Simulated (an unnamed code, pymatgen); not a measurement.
# The cell of BiPO₄ by five functionals, against the measured one

BiPO₄ (space group P2₁/m, No. 11); a = 4.702 Å, b = 7.067 Å, c = 4.881 Å and β = 96.3°, as measured (doi:10.1039/c3dt51823j). The cell and the atoms were relaxed at zero pressure with five functionals in the unnamed code.

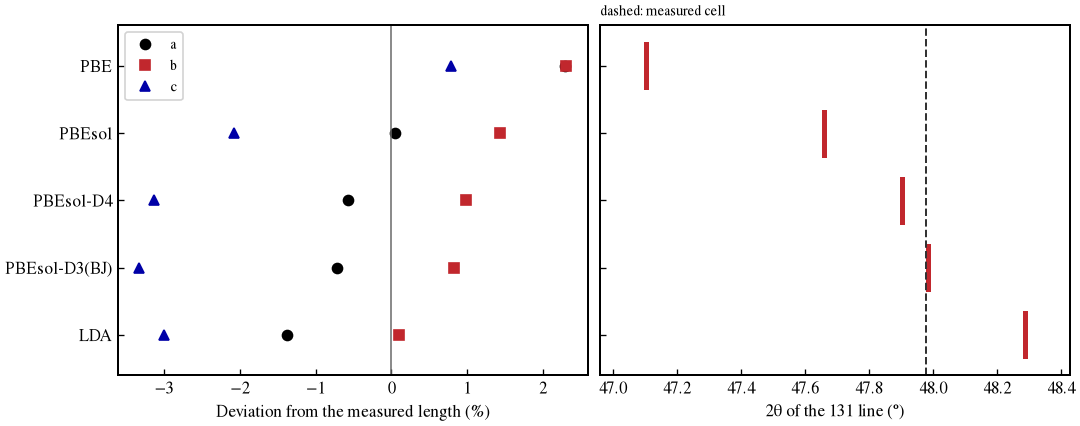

PBEsol comes closest to the measured volume (−0.6 %); LDA gives the smallest cell (−4.2 %) and PBE the largest (+5.3 %). LDA, PBEsol and PBE follow in their usual order: LDA binds most strongly, PBE least. The dispersion correction in PBEsol-D3(BJ) makes the cell's volume 2.6 % smaller than with PBEsol alone, most of all along c. In a powder pattern that matters: with Cu Kα radiation (1.5418 Å) the (131) line stands at 47.98° for the measured cell and between 47.10° and 48.29° for the computed ones. The computed cells leave out thermal expansion and zero-point motion, which usually make a real cell slightly larger; the temperature of the measurement isn't recorded.

| functional | a (Å) | b (Å) | c (Å) | volume (%) |
| --- | --- | --- | --- | --- |
| measured | 4.702 | 7.067 | 4.881 |  |
| LDA | 4.638 | 7.075 | 4.734 | −4.2 |
| PBEsol-D3(BJ) | 4.668 | 7.126 | 4.718 | −3.1 |
| PBEsol-D4 | 4.675 | 7.137 | 4.728 | −2.6 |
| PBEsol | 4.705 | 7.169 | 4.779 | −0.6 |
| PBE | 4.810 | 7.231 | 4.919 | +5.3 |

Run times and hardware (BiPO4), all on 4 threads of Arm Neoverse V1, shared host:

| program | run | level | atoms | k-mesh | cutoff | wall time |
| --- | --- | --- | --- | --- | --- | --- |
| pymatgen | X-ray powder pattern | – | – | – | – | 2.3 s |
| unnamed code | cell relaxation | PBEsol | 12 | 6×4×6 | 420 eV | 2.3 min |
| unnamed code | cell relaxation | PBEsol-D4 | 12 | 6×4×6 | 420 eV | 2.8 min |
| unnamed code | cell relaxation | PBEsol-D3(BJ) | 12 | 6×4×6 | 420 eV | 2.5 min |
| unnamed code | cell relaxation | LDA | 12 | 6×4×6 | 420 eV | 2.3 min |
| unnamed code | cell relaxation | PBE | 12 | 6×4×6 | 420 eV | 2.4 min |
